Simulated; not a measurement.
# Atoms in NaCuO₂

NaCuO₂ in the monoclinic space group C2/m, with a = 6.486 Å, b = 2.736 Å, c = 6.058 Å and β = 120.7°. The picture shows the structure after relaxing cell and atoms with PBEsol.

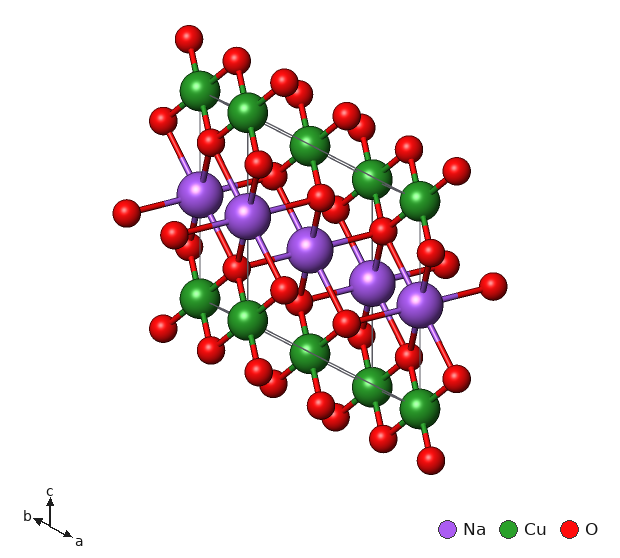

The frame is the conventional cell. Atoms beyond the cell are drawn where they complete the neighbours of those inside.

**How many O atoms surround each Na, and how far away?** Six O, 2.37–2.38 Å away.

**How many O atoms surround each Cu, and how are they arranged?** Four O, in a flat square, 1.83 Å away.

**And seen from O: to which atoms is it bound?** To two Cu and three Na.

Cost of the run (cell relaxation, PBEsol, NaCuO2, 4 atoms, k-mesh 14×14×8, cutoff 420 eV): 47 s of wall time on 4 threads of Arm Neoverse V2, shared host.
